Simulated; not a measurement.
**LuPb2: field-gradient calculation**

- system: LuPb2 (C2/m, 3 atoms in the cell)
- method: DFT, PBEsol, PAW with the program's default frozen-core files, scalar-relativistic, no spin polarisation

The structure derives from an entry of the Crystallography Open Database. It belongs to a series of runs on one base structure; here: equal xy, yz and zx shear strains of +1 %, PAW files. Figures and captions count atoms from 1; the log counts them from 0 in places.

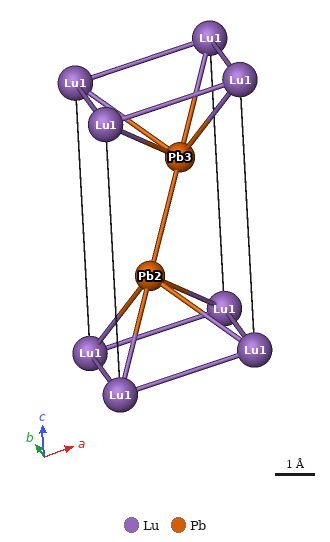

Fig. 1: The structure (ball-and-stick view of the reduced cell, seen slightly off an axis; atoms are numbered from 1 in the order of the input). An atom can appear more than once, as a periodic image.

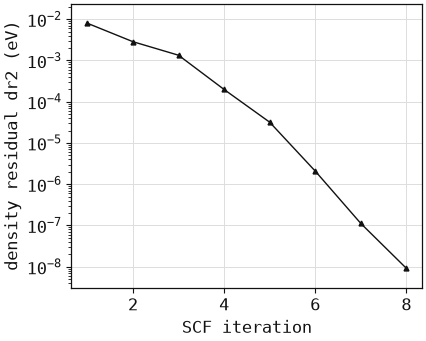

Fig. 2: Convergence of the self-consistent field: density residual dr2 against the SCF iteration. The residual falls at every step.

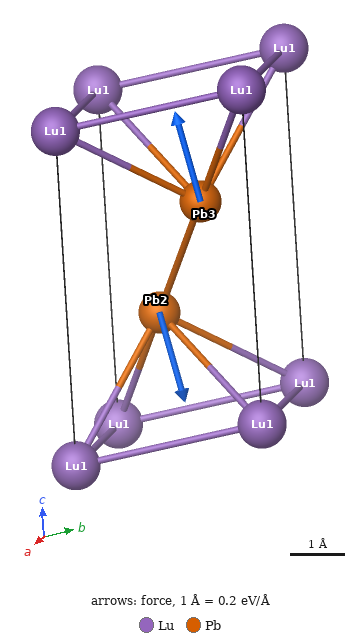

Fig. 3: Forces on the atoms as blue arrows (ball-and-stick view of the reduced cell, seen slightly off an axis; atoms are numbered from 1 in the order of the input). The largest act on Pb2, Pb3 (0.35 eV/Å). The geometry is not a stationary point of this energy.

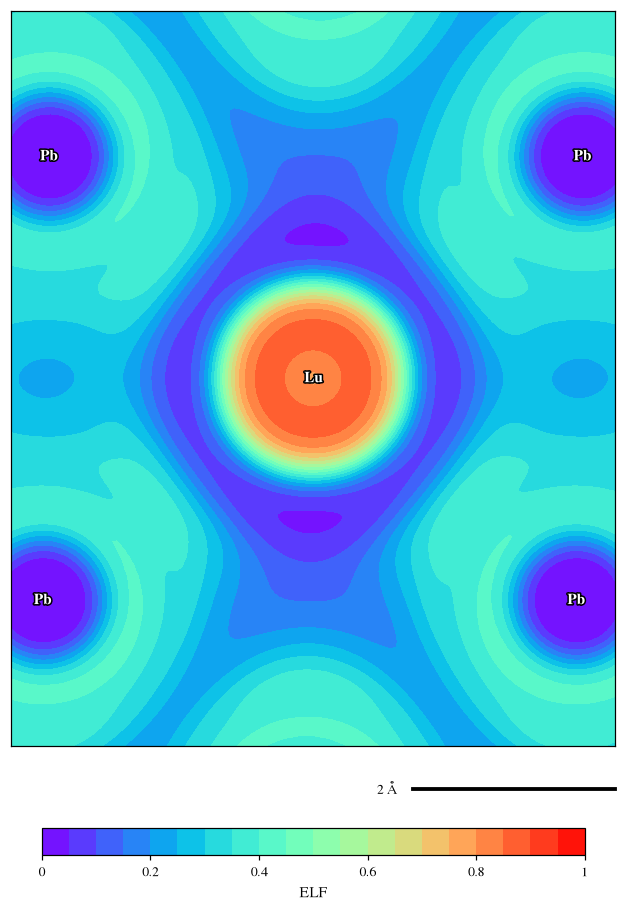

Fig. 4: Electron localisation function on the (010) plane of the conventional cell. The section cuts through Lu and Pb sites. Lu–Pb (3.40 Å): the ELF is about 0.30 at the midpoint and 0.10 at its lowest between the atoms, which marks a largely ionic contact. Lu–Pb (3.45 Å): the ELF is about 0.30 at the midpoint and 0.10 at its lowest between the atoms (a largely ionic contact). The strong features right at Lu lie inside the PAW spheres (semicore, d or f shells) and say nothing about bonding. In a PAW calculation such maps are meaningful between the atoms, not at the nuclei.

The input that produced these results follows, with the program's output.

**Input**
```yaml
crystal:
  lattice:
    - [-1.81098475, 1.87658475, 6.56]
    - [1.87658475, -1.81098475, 6.56]
    - [1.82951525, 1.82951525, -6.5414695]
  atoms:
    - { symbol: Lu, position: [0.0, 0.0, 0.0] }
    - { symbol: Pb, position: [0.333, 0.333, 0.0] }
    - { symbol: Pb, position: [0.667, 0.667, 0.0] }
kpoints:
  mp_grid: { grid: [12, 12, 12] }
scf:
  occupations: { method: fermi_dirac, width: 0.05 }
hamiltonian:
  xc: pbesol
  pseudopotentials: { kind: paw }
output:
  forces: true
  stress: true
  eigenvalues: true
  efg: { contact_densities: true }
  write_density: true
  write_potential: true
  elf: true
  volumetric_format: npy
```

Launch command:
```bash
dft run input.yaml --threads 1 --pin off --max-ram 4096MiB --backend cpu --events-out ev --progress --plain --runs-dir out
```

**What the program printed**
```
basis.fft_grid_basis auto: the FFT boxes are laid along the combinations [[1, -1, 0], [0, 1, 0], [1, 0, 1]] of the cell's own vectors, 5.215, 7.059 and 3.706 Å long. The dense box has 36×48×25 points. Along the cell's own vectors, as sized, it would have 48×48×48, 2.56 times as many. Of the 4 symmetry operations that the crystal satisfies within crystal.symmetry.tolerance (time reversal apart; of a slab, those that keep its plane) the dense box along the cell's own vectors carries 4, and the one as laid loses 2 of those. basis.fft_grid_basis: typed keeps the cell's own vectors: state it where this run's energies or levels are differenced outside the engine with another run's, or held beside a run that keeps those vectors. Those combinations have planes normal to reciprocal vector 3, as the cell's own vectors have. Each planar average written beside output.write_density, output.write_potential has a row for each plane of the box: 25. The volumetric files lie along those combinations, not along the cell's own vectors: a cube or XSF file states them, and fields.json those of NumPy files.
Lu, Pb: output.efg is read without spin–orbit coupling, which moves field gradients at and beside such atoms by some per cent and up to a factor of two; PAW files take it under magnetization.noncollinear and magnetization.spin_orbit
Engine: dft, x86_64-unknown-linux-gnu
Pseudopotentials: kind: paw
Pseudopotential: Lu, paw, valence charge 25, recommended cutoff 420 eV (normal), Lu.paw
Pseudopotential: Pb, paw, valence charge 14, recommended cutoff 420 eV (normal), Pb.paw
Functional definition: PBEsol
  exchange = pbesol_x
  correlation = pbesol_c
Crystal: 3 atoms, lattice volume = 90.096 Å³
Basis set: ecut = 420 eV, 1751 PW (Γ), FFT grids on a1−a2, a2, a1+a3, exchange–correlation on 72×96×50 points (8 copies of the dense FFT grid, shifted against one another)
Bands: 32, of which v1, the nominal top of the filled ones, is band 27 counted from 1 (26 counted from 0)
Symmetry: 4 space group operations
Space group: C2/m (ITA 12), of the structure as read, at distance tolerance 4.5e-5 Å
k-points: 476 of 1728
Non-local potential: Lu, projectors of the file, l = 0: 3, l = 1: 2, l = 2: 2, l = 3: 3
Non-local potential: Pb, projectors of the file, l = 0: 2, l = 1: 2, l = 2: 2, l = 3: 2
PAW form: soft (Blöchl's): semilocal exchange-correlation on the pseudo side does not see the compensation charge
PAW frozen core: Lu, regenerated for the run's functional, and the local potential with it (the file was generated under x = pbe(κ = 0.804, μ = 0.2195149727645171), c = pbe(β = 0.06672455060314922))
PAW frozen core: Pb, regenerated for the run's functional, and the local potential with it (the file was generated under x = pbe(κ = 0.804, μ = 0.2195149727645171), c = pbe(β = 0.06672455060314922))
PAW one-centre angular grid: Lu, 590 points (default); XC on 64 Gauss nodes
PAW one-centre angular grid: Pb, 590 points (default); XC on 64 Gauss nodes
Initial density: superposition of atomic densities (neutral atoms: chi_scale 0, normalization atom), corrected by the library's trained network
Initial wavefunctions: pseudopotential atomic-orbital guess
Functional: x = pbesol(κ = 0.804, μ = 0.12345679012345678), c = pbesol(β = 0.046)
SCF iter   1: F=—  HF=-38121.659336 eV  |F-HF|=—  |Δ(HF+E_count)|=         —  Δρ=2.57e-3  dr2=7.98e-3  ethr=1.77e-3  ⟨swp⟩=6.5  Hψ=67208  notcnv=0
preconditioner: auto → Kerker (q_TF=auto, 2.497 Å⁻¹)  [metal: Δε(μ)=0.007 eV  Ē_g=14.381 eV  σ=0.050 eV  W_gap=0.03  n_scr=24 (ndim 8)  ℏωp=27.9 eV  f_vac=0.000  D(μ)=2.61/eV (n_scr^D=20)]
SCF iter   2: F=—  HF=-38121.655538 eV  |F-HF|=—  |Δ(HF+E_count)|=   3.80e-3  Δρ=1.52e-3  dr2=2.85e-3  ethr=1.51e-5  ⟨swp⟩=2.6  Hψ=35523  notcnv=0  defer=16
SCF iter   3: F=—  HF=-38121.654651 eV  |F-HF|=—  |Δ(HF+E_count)|=   8.87e-4  Δρ=1.02e-3  dr2=1.34e-3  ethr=5.38e-6  ⟨swp⟩=3.0  Hψ=30455  notcnv=0  defer=17
SCF iter   4: F=—  HF=-38121.654239 eV  |F-HF|=—  |Δ(HF+E_count)|=   4.12e-4  Δρ=4.26e-4  dr2=1.98e-4  ethr=2.53e-6  ⟨swp⟩=2.3  Hψ=27393  notcnv=0  defer=16
SCF iter   5: F=—  HF=-38121.654176 eV  |F-HF|=—  |Δ(HF+E_count)|=   6.28e-5  Δρ=1.50e-4  dr2=3.19e-5  ethr=3.73e-7  ⟨swp⟩=2.8  Hψ=31495  notcnv=0  defer=16
SCF iter   6: F=—  HF=-38121.654164 eV  |F-HF|=—  |Δ(HF+E_count)|=   1.18e-5  Δρ=3.51e-5  dr2=2.08e-6  ethr=6.02e-8  ⟨swp⟩=2.0  Hψ=27712  notcnv=0  defer=16
SCF iter   7: F=—  HF=-38121.654164 eV  |F-HF|=—  |Δ(HF+E_count)|=   4.67e-7  Δρ=9.79e-6  dr2=1.12e-7  ethr=3.93e-9  ⟨swp⟩=2.0  Hψ=27629  notcnv=0  defer=16
SCF iter   8: F=-38121.654164 eV  HF=-38121.654164 eV  |F-HF|=9.89e-9  |Δ(HF+E_count)|=   3.99e-8  Δρ=2.88e-6  dr2=9.14e-9  ethr=1.89e-10  ⟨swp⟩=14.1  Hψ=173590  notcnv=0
SCF 1 converged in 8 iterations: F = -38121.654164 eV  dr2 = 9.14e-9
  Residual-converged pass: ⟨swp⟩=1.1  Hψ=17163  notcnv=0  max |occ|·‖R‖ = 7.1e-9 eV (tolerance 1.0e-8 eV)  dr2=9.14e-9  dr2_onsite=9.11e-9  max |Δocc| = 1.7e-11
  greatest PAW one-centre occupation: 0.998 electrons in one spin orbital (limit 2), on the Lu atom at site 0 (counted from 0), in its partial waves of l = 0
SCF converged after 8 iterations
Free energy (F): -38121.654164 eV
Harris-Foulkes:  -38121.654164 eV  (|F-HF|=9.89e-9)
Internal energy: -38121.632854 eV  (E = F + TS)
E sigma→0 (E₀):  -38121.643509 eV
Entropy (-TS):   -0.021310 eV (-7.103 meV/atom)
Fermi energy:    11.721194 eV
--- Per-component energies (eV) ---
  E_band       = -119.529470
  E_kinetic    = 994.377990
  E_local      = -9455.736650  (includes V_loc(G=0)·N_el)
  E_nonlocal   = 1286.462101
  E_hartree    = 3950.574490
  E_xc         = -652.205324
  E_vxc        = -520.197221  (∫ρ·V_xc dr)
  E_paw        = -27769.409675  (= ΣΔE_a)
  E_vpaw       = -325.579327  (= ΣTr[D̂ρ^β])
  E_aug_tail   = 0.000118  (compensation charges beyond the density's cutoff)
  E_ewald      = -6477.012306
  E_core_change = 1.316401  (= ΣΔE_core)
  E_smearing   = -0.021310  (= −TS)
  E_closure    = -0.000000  (closes the sum)
  Σ components = -38121.654164   (vs F -38121.654164, Δ=0.00e0)
--- Forces (eV/Å), atoms counted from 1 ---
  atom   1  Lu     0.00000000     0.00000000     0.00000000
  atom   2  Pb     0.00597024     0.00597024     0.35414968
  atom   3  Pb    -0.00597024    -0.00597024    -0.35414968
  max |Σ_I F_I| component: 0.00e0 eV/Å
--- Stress (GPa, compression-positive) ---
       -3.377824      -0.042091      -0.224617
       -0.042091      -3.377824      -0.224617
       -0.224617      -0.224617      -4.320367
  P = ⅓ Tr σ = -3.6920 GPa (-36.920 kbar)
--- PAW observables at the nuclei: V_zz in 10²¹ V/m², potentials from the cell's mean, atoms counted from 1 ---
  atom   1  Lu V_zz =    +9.291670   η = 0.0389   by run symmetry: allowed
            electrostatic potential = -13868.787930 V   contact ρ = 6956080.278173 e/Å³
  atom   2  Pb V_zz =    -8.356364   η = 0.1591   by run symmetry: allowed
            electrostatic potential = -17481.979557 V   contact ρ = 16511595.368728 e/Å³
  atom   3  Pb V_zz =    -8.356364   η = 0.1591   by run symmetry: allowed
            electrostatic potential = -17481.979557 V   contact ρ = 16511595.368728 e/Å³
--- Band table (eV; the first three rows and the last of 476) ---
  k-point 0: bands = ["-45.2861", "-16.0061", "-15.8361", "-15.8314", "-5.1424", "-5.0608", "-5.0472", "-5.0371", "-5.0143", "-4.9871", "-4.9197", "-4.8626", "-4.8508", "-4.8471", "0.7644", "3.8842", "5.9666", "5.9744", "5.9760", "5.9761", "5.9897", "6.0056", "6.0070", "7.3149", "11.7923", "12.5259", "12.6034", "13.4599", "14.1942", "15.6998", "15.8326", "15.8547"]
  k-point 1: bands = ["-45.2857", "-16.0043", "-15.8437", "-15.8396", "-5.1265", "-5.0499", "-5.0496", "-5.0337", "-5.0046", "-4.9994", "-4.9177", "-4.8674", "-4.8609", "-4.8461", "0.9207", "3.9408", "5.9670", "5.9743", "5.9750", "5.9773", "5.9888", "6.0043", "6.0065", "7.5267", "11.7935", "12.0804", "12.1308", "13.3189", "14.0794", "14.2267", "15.6961", "15.7854"]
  k-point 2: bands = ["-45.2844", "-15.9993", "-15.8642", "-15.8618", "-5.0971", "-5.0425", "-5.0416", "-5.0289", "-5.0116", "-4.9774", "-4.9179", "-4.8903", "-4.8680", "-4.8433", "1.3816", "4.1015", "5.9677", "5.9728", "5.9730", "5.9814", "5.9886", "6.0015", "6.0056", "8.1277", "11.1139", "11.2329", "11.7833", "12.0744", "13.9080", "14.1203", "15.4294", "15.6249"]
  k-point 475: bands = ["-45.2861", "-16.0063", "-15.8361", "-15.8314", "-5.1438", "-5.0788", "-5.0478", "-5.0381", "-5.0128", "-4.9866", "-4.9005", "-4.8630", "-4.8502", "-4.8468", "1.0923", "2.8895", "5.9510", "5.9741", "5.9757", "5.9760", "5.9897", "6.0052", "6.0065", "10.0190", "10.8111", "11.7913", "13.1330", "13.3372", "13.3981", "13.6396", "13.7052", "15.7045"]
```

**File rho_z.tsv**
```
# z_ang	rho[e/angstrom^3]
# format = dft-planar-average/11
# lattice	-1.810984750	1.876584750	6.560000000
# lattice	1.876584750	-1.810984750	6.560000000
# lattice	1.829515250	1.829515250	-6.541469500
# sites	3
# site	71	0.000000000	0.000000000	0.000000000
# site	82	0.021844800	0.021844800	4.368960000
# site	82	0.043755200	0.043755200	8.751040000
0.000000	1.500743e0
0.281383	1.433639e0
0.562765	1.255095e0
0.844148	1.018875e0
1.125530	7.800482e-1
1.406913	5.743750e-1
1.688295	4.155554e-1
1.969678	3.026180e-1
2.251060	2.276396e-1
2.532443	1.804493e-1
2.813825	1.517505e-1
3.095208	1.352263e-1
3.376590	1.276222e-1
3.657973	1.276222e-1
3.939355	1.352263e-1
4.220738	1.517505e-1
4.502120	1.804493e-1
4.783503	2.276396e-1
5.064885	3.026180e-1
5.346268	4.155554e-1
5.627650	5.743750e-1
5.909033	7.800482e-1
6.190415	1.018875e0
6.471798	1.255095e0
6.753180	1.433639e0
```

**File v_z.tsv**
```
# z_ang	v_es[eV]	v_tot[eV]
# format = dft-planar-average/11
# xc	pbesol
# density_cutoff_ev	1680
# datasets	Lu=:simpson_from_first_knot:soft:shift=-1045822	Pb=:simpson_from_first_knot:soft:shift=-1150160
# lattice	-1.810984750	1.876584750	6.560000000
# lattice	1.876584750	-1.810984750	6.560000000
# lattice	1.829515250	1.829515250	-6.541469500
# sites	3
# site	71	0.000000000	0.000000000	0.000000000
# site	82	0.021844800	0.021844800	4.368960000
# site	82	0.043755200	0.043755200	8.751040000
0.000000	-5.762064e-1	-1.299790e1
0.281383	-4.208074e-1	-1.277275e1
0.562765	4.950149e-2	-1.209385e1
0.844148	8.417220e-1	-1.096130e1
1.125530	1.959840e0	-9.391866e0
1.406913	3.392633e0	-7.432850e0
1.688295	5.096238e0	-5.176526e0
1.969678	6.958871e0	-2.784802e0
2.251060	8.778724e0	-4.956156e-1
2.532443	1.029922e1	1.414912e0
2.813825	1.133731e1	2.749043e0
3.095208	1.190104e1	3.503831e0
3.376590	1.213865e1	3.830979e0
3.657973	1.213865e1	3.830979e0
3.939355	1.190104e1	3.503831e0
4.220738	1.133731e1	2.749043e0
4.502120	1.029922e1	1.414912e0
4.783503	8.778724e0	-4.956156e-1
5.064885	6.958871e0	-2.784802e0
5.346268	5.096238e0	-5.176526e0
5.627650	3.392633e0	-7.432850e0
5.909033	1.959840e0	-9.391866e0
6.190415	8.417220e-1	-1.096130e1
6.471798	4.950149e-2	-1.209385e1
6.753180	-4.208074e-1	-1.277275e1
```

**Key numbers**

| quantity | value |
| --- | --- |
| outcome | converged |
| space group (tolerance 0.01 Å) | C2/m (12) |
| electrons treated | 53 |
| free energy | −38121.6542 eV |
| Fermi energy | 11.721 eV |
| pressure | −3.69 GPa |
| field gradient V_zz (10²¹ V/m²) | Lu 9.29, Pb −8.36, Pb −8.36 |
| largest force (length of the vector) | 0.354 eV/Å |
| hardware | 1 thread of Intel Xeon (Sapphire Rapids), 64 GiB of memory available, shared host |
| wall time | 76 s |
| peak memory | 1.2 GiB |

**Notes**

Warnings of the run: the field gradients leave out spin–orbit coupling. Spin–orbit coupling is left out, which matters for Pb.
